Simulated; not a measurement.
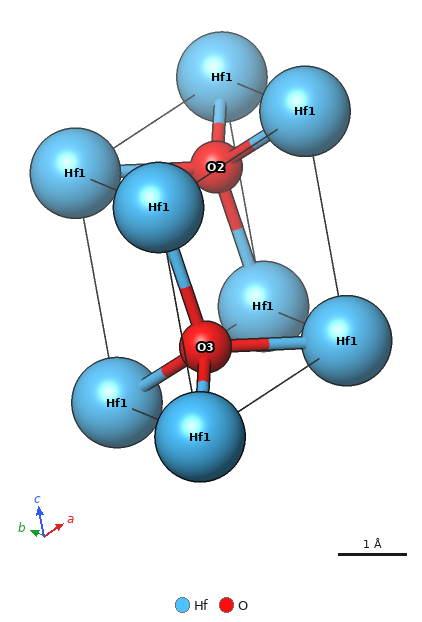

**Figure 1.** The structure (ball-and-stick view of the reduced cell, seen slightly off an axis; atoms are numbered from 1 in the order of the input). An atom can appear more than once, as a periodic image. Near neighbours in the periodic cell (some may lie outside the picture): Hf has 8 O at 2.21 to 2.24 Å; O has 4 Hf at 2.21 to 2.24 Å.

# Field-gradient calculation of HfO$_{2}$

The run: field-gradient calculation of HfO$_{2}$ (3 atoms in the cell). Method and program: DFT, LDA, PAW with the program's default frozen-core files, scalar-relativistic, no spin polarisation.

The structure derives from an entry of the Crystallography Open Database. It belongs to a series of runs on one base structure; here: equal xy, yz and zx shear strains of +1 %, PAW files. Figures and captions count atoms from 1; the log counts them from 0 in places.

The input:
```yaml
crystal:
  lattice:
    - [0.025575, 2.5702875, 2.5702875]
    - [2.5702875, 0.025575, 2.5702875]
    - [2.5702875, 2.5702875, 0.025575]
  atoms:
    - { symbol: Hf, position: [0.0, 0.0, 0.0] }
    - { symbol: O, position: [0.25, 0.25, 0.25] }
    - { symbol: O, position: [0.75, 0.75, 0.75] }
kpoints:
  mp_grid: { grid: [8, 8, 8] }
scf:
  occupations: { method: fermi_dirac, width: 0.01 }
hamiltonian:
  xc: lda
  pseudopotentials: { kind: paw }
output:
  forces: true
  stress: true
  eigenvalues: true
  efg: { contact_densities: true }
  write_density: true
  write_potential: true
  elf: true
  volumetric_format: npy
```

Launch command:
```bash
dft run input.yaml --threads 1 --pin off --max-ram 4096MiB --backend cpu --events-out ev --progress --plain --runs-dir out
```

Output:
```
Hf: output.efg is read without spin–orbit coupling, which moves field gradients at and beside such atoms by some per cent and up to a factor of two; PAW files take it under magnetization.noncollinear and magnetization.spin_orbit
Engine: dft, aarch64-unknown-linux-gnu
Pseudopotentials: kind: paw
Pseudopotential: Hf, paw, valence charge 26, recommended cutoff 420 eV (normal), Hf.paw
Pseudopotential: O, paw, valence charge 6, recommended cutoff 420 eV (normal), O.paw
Functional definition: SPW92
  exchange = slater_x
  correlation = pw_c
Crystal: 3 atoms, lattice volume = 33.454 Å³
Basis set: ecut = 420 eV, 645 PW (Γ)
Bands: 23, of which v1, the nominal top of the filled ones, is band 19 counted from 1 (18 counted from 0)
Symmetry: 12 space group operations
Space group: R-3m (ITA 166), of the structure as read, at distance tolerance 3.2e-5 Å
k-points: 65 of 512
Non-local potential: Hf, projectors of the file, l = 0: 3, l = 1: 2, l = 2: 2, l = 3: 3
Non-local potential: O, projectors of the file, l = 0: 2, l = 1: 2, l = 2: 1
PAW form: soft (Blöchl's): semilocal exchange-correlation on the pseudo side does not see the compensation charge
PAW frozen core: Hf, regenerated for the run's functional, and the local potential with it (the file was generated under x = pbe(κ = 0.804, μ = 0.2195149727645171), c = pbe(β = 0.06672455060314922))
PAW frozen core: O, regenerated for the run's functional, and the local potential with it (the file was generated under x = pbe(κ = 0.804, μ = 0.2195149727645171), c = pbe(β = 0.06672455060314922))
PAW one-centre angular grid: Hf, 590 points (default); XC on 64 Gauss nodes
PAW one-centre angular grid: O, 110 points (default); XC on 64 Gauss nodes
Initial density: superposition of atomic densities (neutral atoms: chi_scale 0, normalization atom), corrected by the library's trained network
Initial wavefunctions: pseudopotential atomic-orbital guess
Functional: x = slater, c = lda
SCF iter   1: F=—  HF=-16592.890636 eV  |F-HF|=—  |Δ(HF+E_count)|=         —  Δρ=1.87e-2  dr2=1.05e-1  ethr=1.77e-3  ⟨swp⟩=5.0  Hψ=5608  notcnv=0
preconditioner: auto → none  [insulator: Δε(μ)=3.270 eV  Ē_g=17.936 eV  σ=0.010 eV  W_gap=1.00  n_scr=14 (ndim 8)  ℏωp=38.5 eV  f_vac=0.065  D(μ)=0.00/eV (n_scr^D=0)  ε∞_Penn≈5.6]
SCF iter   2: F=—  HF=-16592.877882 eV  |F-HF|=—  |Δ(HF+E_count)|=   1.28e-2  Δρ=1.40e-2  dr2=4.93e-2  ethr=2.77e-4  ⟨swp⟩=2.0  Hψ=3239  notcnv=0
SCF iter   3: F=—  HF=-16592.864306 eV  |F-HF|=—  |Δ(HF+E_count)|=   1.36e-2  Δρ=2.36e-3  dr2=6.90e-4  ethr=1.30e-4  ⟨swp⟩=2.0  Hψ=2667  notcnv=0
SCF iter   4: F=—  HF=-16592.864124 eV  |F-HF|=—  |Δ(HF+E_count)|=   1.82e-4  Δρ=4.63e-4  dr2=2.62e-5  ethr=1.81e-6  ⟨swp⟩=2.7  Hψ=2858  notcnv=0
SCF iter   5: F=—  HF=-16592.864095 eV  |F-HF|=—  |Δ(HF+E_count)|=   2.91e-5  Δρ=1.17e-4  dr2=2.32e-6  ethr=6.89e-8  ⟨swp⟩=2.0  Hψ=2512  notcnv=0
SCF iter   6: F=—  HF=-16592.864094 eV  |F-HF|=—  |Δ(HF+E_count)|=   3.71e-7  Δρ=3.47e-5  dr2=3.88e-7  ethr=6.11e-9  ⟨swp⟩=2.0  Hψ=2709  notcnv=0
SCF iter   7: F=-16592.864094 eV  HF=-16592.864094 eV  |F-HF|=7.36e-9  |Δ(HF+E_count)|=   1.74e-7  Δρ=6.21e-6  dr2=9.94e-9  ethr=2.63e-10  ⟨swp⟩=8.3  Hψ=10047  notcnv=0
SCF 1 converged in 7 iterations: F = -16592.864094 eV  dr2 = 9.94e-9
  greatest PAW one-centre occupation: 0.999 electrons in one spin orbital (limit 2), on the Hf atom at site 0 (counted from 0), in its partial waves of l = 3
```

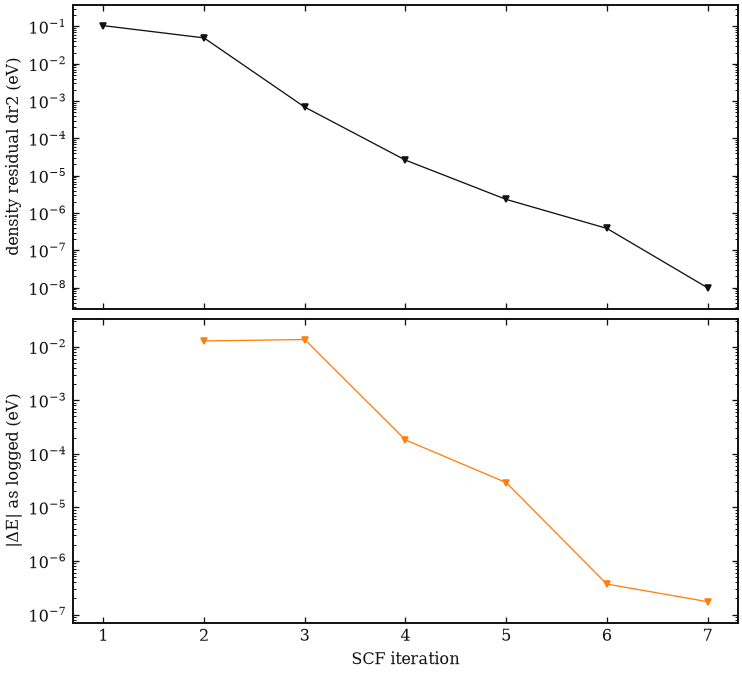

**Figure 2.** Convergence of the self-consistent field: density residual dr2 and size of the energy change against the SCF iteration. The residual falls at every step.

```
SCF converged after 7 iterations
Free energy (F): -16592.864094 eV
Harris-Foulkes:  -16592.864094 eV  (|F-HF|=7.36e-9)
Internal energy: -16592.864094 eV  (E = F + TS)
E sigma→0 (E₀):  -16592.864094 eV
Fermi energy:    16.874462 eV
--- Per-component energies (eV) ---
  E_band       = 17.790409
  E_kinetic    = 766.634363
  E_local      = -5825.422806  (includes V_loc(G=0)·N_el)
  E_nonlocal   = -1132.338287
  E_hartree    = 2657.315576
  E_xc         = -441.579256
  E_vxc        = -451.884540  (∫ρ·V_xc dr)
  E_paw        = -6978.148160  (= ΣΔE_a)
  E_vpaw       = 1346.158298  (= ΣTr[D̂ρ^β])
  E_aug_tail   = 0.005071  (compensation charges beyond the density's cutoff)
  E_ewald      = -5641.981681
  E_core_change = 2.651086  (= ΣΔE_core)
  E_smearing   = -0.000000  (= −TS)
  E_closure    = 0.000000  (closes the sum)
  Σ components = -16592.864094   (vs F -16592.864094, Δ=0.00e0)
--- Forces (eV/Å), atoms counted from 1 ---
  atom   1  Hf     0.00000000     0.00000000    -0.00000000
  atom   2  O     -0.04624059    -0.04624059    -0.04624059
  atom   3  O      0.04624059     0.04624059     0.04624059
  max |Σ_I F_I| component: 0.00e0 eV/Å
--- Stress (GPa, compression-positive) ---
      -16.469576      -0.703272      -0.703272
       -0.703272     -16.469576      -0.703272
       -0.703272      -0.703272     -16.469576
  P = ⅓ Tr σ = -16.4696 GPa (-164.696 kbar)
--- PAW observables at the nuclei: V_zz in 10²¹ V/m², potentials from the cell's mean, atoms counted from 1 ---
  atom   1  Hf V_zz =    +4.027933   η = 0.0000   by run symmetry: allowed
            electrostatic potential = -14180.144904 V   contact ρ = 7500154.402934 e/Å³
  atom   2  O  V_zz =    +0.120481   η = 0.0000   by run symmetry: allowed
            electrostatic potential = -630.754797 V   contact ρ = 2124.213936 e/Å³
  atom   3  O  V_zz =    +0.120481   η = 0.0000   by run symmetry: allowed
            electrostatic potential = -630.754797 V   contact ρ = 2124.213936 e/Å³
--- Band table (eV; the first three rows and the last of 65) ---
  k-point 0: bands = ["-45.9680", "-14.5130", "-14.5050", "-14.5050", "-3.2456", "-0.3978", "4.0646", "4.0646", "4.0651", "4.1249", "4.1249", "4.1306", "4.3397", "9.8143", "9.8433", "9.8433", "14.5022", "14.5022", "14.5226", "18.7518", "18.7518", "20.5277", "25.0528"]
  k-point 1: bands = ["-45.9662", "-14.5684", "-14.5188", "-14.5123", "-3.0433", "-0.5399", "4.0677", "4.0680", "4.0685", "4.1197", "4.1234", "4.1269", "4.2935", "9.9691", "9.9952", "10.2623", "14.0343", "14.2164", "14.2255", "19.0366", "19.0437", "21.1372", "24.5351"]
  k-point 2: bands = ["-45.9617", "-14.7140", "-14.5347", "-14.5301", "-2.5606", "-0.8346", "4.0739", "4.0740", "4.0803", "4.1097", "4.1138", "4.1262", "4.2119", "10.3415", "10.3660", "11.2303", "13.1101", "13.6904", "13.7013", "19.4490", "19.4831", "21.8035", "24.0173"]
  k-point 64: bands = ["-45.9566", "-14.8939", "-14.5479", "-14.5479", "-2.0246", "-1.0439", "4.0741", "4.0741", "4.0937", "4.1054", "4.1054", "4.1315", "4.1555", "10.8201", "10.8201", "12.0807", "12.3989", "13.3210", "13.3210", "19.4280", "19.4280", "21.6712", "23.8000"]
```

File rho_z.tsv:
```
# z_ang	rho[e/angstrom^3]
# format = dft-planar-average/11
# lattice	0.025575000	2.570287500	2.570287500
# lattice	2.570287500	0.025575000	2.570287500
# lattice	2.570287500	2.570287500	0.025575000
# sites	3
# site	72	0.000000000	0.000000000	0.000000000
# site	8	1.291537500	1.291537500	1.291537500
# site	8	3.874612500	3.874612500	3.874612500
0.000000	2.567522e0
0.145401	2.454325e0
0.290802	2.160508e0
0.436203	1.790052e0
0.581604	1.440207e0
0.727005	1.160761e0
0.872406	9.530848e-1
1.017807	7.920360e-1
1.163208	6.506434e-1
1.308609	5.172257e-1
1.454010	4.004674e-1
1.599411	3.178869e-1
1.744812	2.777596e-1
1.890213	2.777596e-1
2.035614	3.178869e-1
2.181015	4.004674e-1
2.326416	5.172257e-1
2.471817	6.506434e-1
2.617218	7.920360e-1
2.762619	9.530848e-1
2.908020	1.160761e0
3.053421	1.440207e0
3.198822	1.790052e0
3.344223	2.160508e0
3.489624	2.454325e0
```

File v_z.tsv:
```
# z_ang	v_es[eV]	v_tot[eV]
# format = dft-planar-average/11
# xc	lda
# density_cutoff_ev	1680
# datasets	Hf=:simpson_from_first_knot:soft:shift=-2083067	O=:simpson_from_first_knot:soft:shift=-566719
# lattice	0.025575000	2.570287500	2.570287500
# lattice	2.570287500	0.025575000	2.570287500
# lattice	2.570287500	2.570287500	0.025575000
# sites	3
# site	72	0.000000000	0.000000000	0.000000000
# site	8	1.291537500	1.291537500	1.291537500
# site	8	3.874612500	3.874612500	3.874612500
0.000000	6.069668e0	-8.844776e0
0.145401	5.687385e0	-9.132752e0
0.290802	5.052407e0	-9.496771e0
0.436203	4.720718e0	-9.415748e0
0.581604	4.894363e0	-8.735033e0
0.727005	5.670235e0	-7.393255e0
0.872406	7.073005e0	-5.380101e0
1.017807	8.950497e0	-2.867891e0
1.163208	1.106562e1	-1.398335e-1
1.308609	1.315009e1	2.484019e0
1.454010	1.507287e1	4.840397e0
1.599411	1.674614e1	6.823856e0
1.744812	1.790798e1	8.151351e0
1.890213	1.790798e1	8.151351e0
2.035614	1.674614e1	6.823856e0
2.181015	1.507287e1	4.840397e0
2.326416	1.315009e1	2.484019e0
2.471817	1.106562e1	-1.398335e-1
2.617218	8.950497e0	-2.867891e0
2.762619	7.073005e0	-5.380101e0
2.908020	5.670235e0	-7.393255e0
3.053421	4.894363e0	-8.735033e0
3.198822	4.720718e0	-9.415748e0
3.344223	5.052407e0	-9.496771e0
3.489624	5.687385e0	-9.132752e0
```

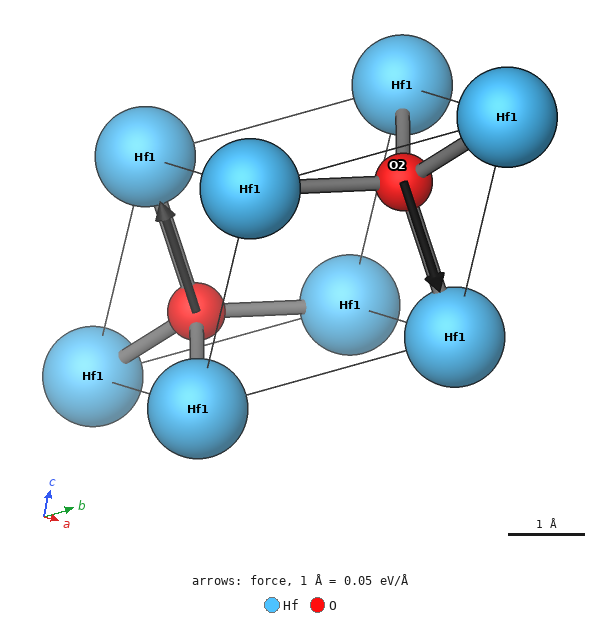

**Figure 3.** Forces on the atoms as black arrows (ball-and-stick view of the reduced cell, seen slightly off an axis; atoms are numbered from 1 in the order of the input). The largest act on O2, O3 (0.08 eV/Å). The geometry is not a stationary point of this energy.

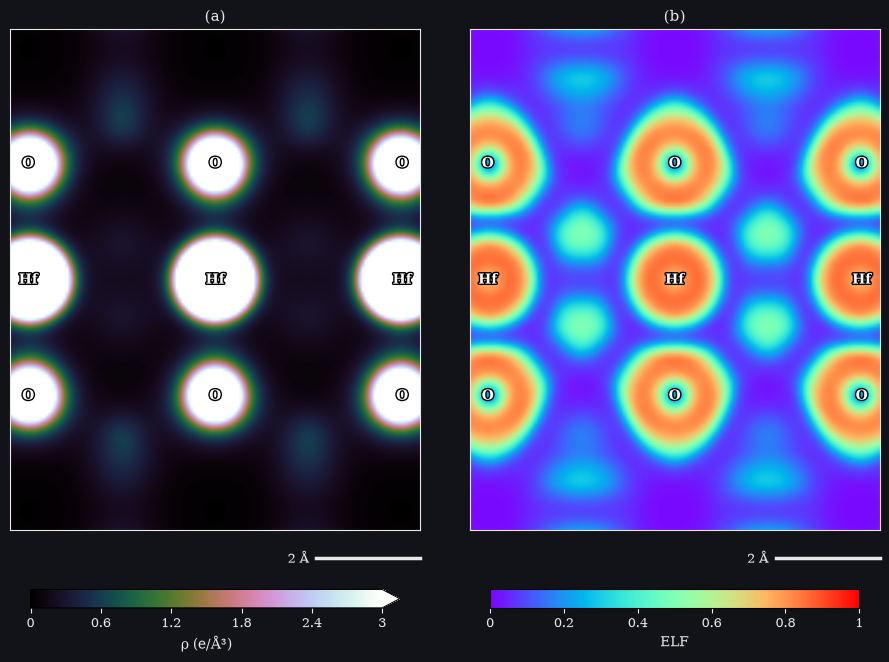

**Figure 4.** (a) valence pseudo-density; (b) electron localisation function on the (010) plane of the conventional cell. The section cuts through Hf and O sites. Hf–O (2.24 Å): ρ is about 0.52 e/Å³ halfway; the ELF peaks at about 0.85 in the valence shell of O, 0.6 Å from its nucleus, and drops to about 0.15 between the two atoms. Away from the nuclei the density in this plane falls to 0.02 e/Å³ at its lowest. The strong features right at Hf lie inside the PAW spheres (semicore, d or f shells) and say nothing about bonding. The fields are those of the smooth PAW valence density.

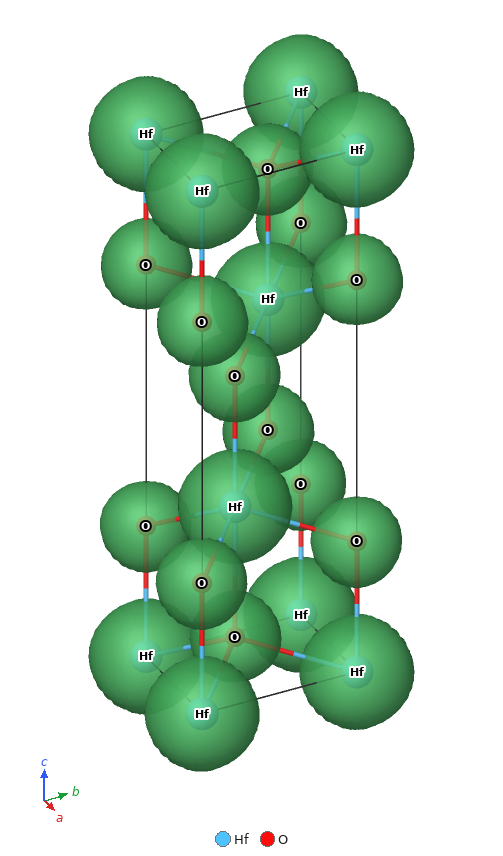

**Figure 5.** Isosurface of the valence pseudo-density at 1 e/Å³ (green), seen slightly off an axis. Sticks mark near contacts. The outline is the cell set on symmetry axes. At this value the density breaks into separate islands; it holds about 80 % of the electrons treated as valence (semicore included). It is pinched off along the Hf–O (2.21 Å) contacts. On the grid the lowest density along these lines, outside the cores, is 0.54 e/Å³ (Hf–O, 2.21 Å).

Key numbers:

| quantity | value |
| --- | --- |
| outcome | converged |
| space group (tolerance 0.01 Å) | R-3m (166) |
| electrons treated | 38 |
| free energy | −16592.8641 eV |
| Fermi energy | 16.874 eV |
| gap on the k-point mesh | 3.51 eV |
| pressure | −16.47 GPa |
| field gradient V_zz (10²¹ V/m²) | Hf 4.03, O 0.12, O 0.12 |
| largest force (length of the vector) | 0.080 eV/Å |
| hardware | 1 thread of Arm Neoverse V2, 24 GiB of memory available, shared host |
| wall time | 4.7 s |
| peak memory | 0.4 GiB |

Notes:

Warnings of the run: the field gradients leave out spin–orbit coupling. Spin–orbit coupling is left out, which matters for Hf. The cell is under a tension of 16.5 GPa at this level, so it is not at its equilibrium volume.
